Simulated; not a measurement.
# Single-point calculation of C₂H₃NS

C₂H₃NS, computed with RKS wB97M-V/def2-TZVPP.

The geometry comes from this level: PBE0-D4/def2-TZVP.

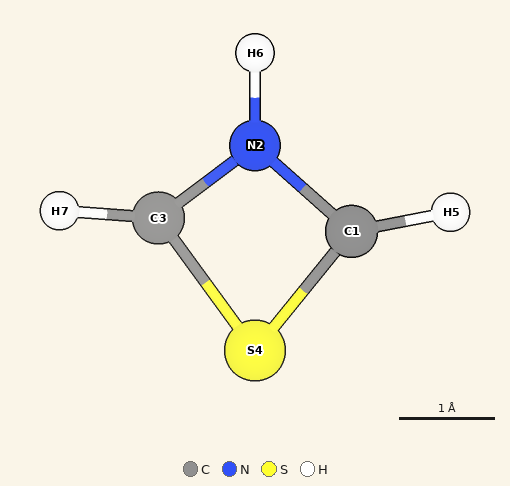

Figure 1. The structure as given in the input (ball-and-stick view, seen at a tilt; atoms are numbered from 1 in the order of the input).

### The input
```yaml
crystal:
  periodic: [false, false, false]
  atoms:
    - {symbol: C, position_ang: [-1.083661, 0.478115, -0.562065]}
    - {symbol: N, position_ang: [0.026368, 0.929379, 0.083922]}
    - {symbol: C, position_ang: [0.766492, -0.209312, 0.177256]}
    - {symbol: S, position_ang: [-0.452358, -1.128310, -0.631321]}
    - {symbol: H, position_ang: [-2.097202, 0.811751, -0.394778]}
    - {symbol: H, position_ang: [0.242806, 1.859695, 0.407295]}
    - {symbol: H, position_ang: [1.841803, -0.277431, 0.102231]}
basis:
  gaussian: {orbitals: def2-TZVPP}
hamiltonian: {xc: {name: wB97M-V}}
```

Launched with:
```bash
dft run in.yaml --threads 2 --pin off --events-out ev --progress --plain --max-ram 4352MiB
```

### What the program printed
```
Functional definition: wB97M-V
  name "wB97M-V"
  cite "Mardirossian & Head-Gordon, J. Chem. Phys. 144, 214110 (2016) doi:10.1063/1.4952647"
  cite "Becke, J. Chem. Phys. 107, 8554 (1997) doi:10.1063/1.475007"
  cite "Vydrov & Van Voorhis, J. Chem. Phys. 133, 244103 (2010) doi:10.1063/1.3521275"
  # Of w^i u^j: cxij and so on, Table III.
  parameter omega = 0.3/bohr
  parameter cx = 0.15
  parameter cx01 = 1.007
  parameter cx10 = 0.259
  parameter css00 = 0.443
  parameter css04 = -1.437
  parameter css10 = -4.535
  parameter css20 = -3.390
  parameter css43 = 4.278
  parameter cos00 = 1.000
  parameter cos10 = 1.358
  parameter cos20 = 2.924
  parameter cos21 = -8.812
  parameter cos60 = -1.390
  parameter cos61 = 9.142
  parameter b = 6.0
  parameter c = 0.01
  gx(w, u) = 1 - cx + cx01*u + cx10*w
  gss(w, u) = css00 + css04*u^4 + css10*w + css20*w^2 + css43*w^4*u^3
  gos(w, u) = cos00 + cos10*w + (cos20 + cos21*u)*w^2 + (cos60 + cos61*u)*w^6
  exchange = spin_sum(e_x_unif_sr(omega)*gx(b97_w, b97_u_x)) + cx*exact_x_sr(omega) + exact_x_lr(omega)
  correlation = spin_sum(e_c_pw_mod_same_spin*gss(b97_w, b97_u_same))
      + integral(e_c_pw_mod_opposite_spin*gos(b97_w_opposite, b97_u_opposite)) + vv10(b, c)
983 factors; their error is unknown
215 factors; integrals over basis functions are off by at most 8.3e-6 eV
mean field evaluation 1: about -14441.6280 eV, gradient 4.1e1 eV
mean field evaluation 2: about -14441.3340 eV, gradient 4.4e1 eV
mean field evaluation 4: about -14445.2334 eV, gradient 1.9e0 eV
mean field evaluation 8: about -14445.2466 eV, gradient 6.1e-2 eV
mean field evaluation 16: about -14445.2501 eV, gradient 5.1e-5 eV
mean field -14445.25013209 eV, -530.8531510123 hartree, gradient 5.1e-5 eV, S^2 0.000000; 0 other end points of the search recorded, 0 dependent functions left out
reference -14445.25017061 eV, -530.8531524276 hartree; 19, 19 occupied and 158, 158 virtual orbitals, 983 factors
Total energy: -14445.25017061 eV, -530.8531524276 hartree
```

### Summary

```csv
quantity,value
outcome,converged
total energy,−14445.2502 eV
SCF solution under orbital rotations,stable
hardware,"2 threads of Arm Neoverse V1, 23 GiB of memory available, shared host"
wall time,8 s (CPU time 16 s)
peak memory,0.45 GiB
```
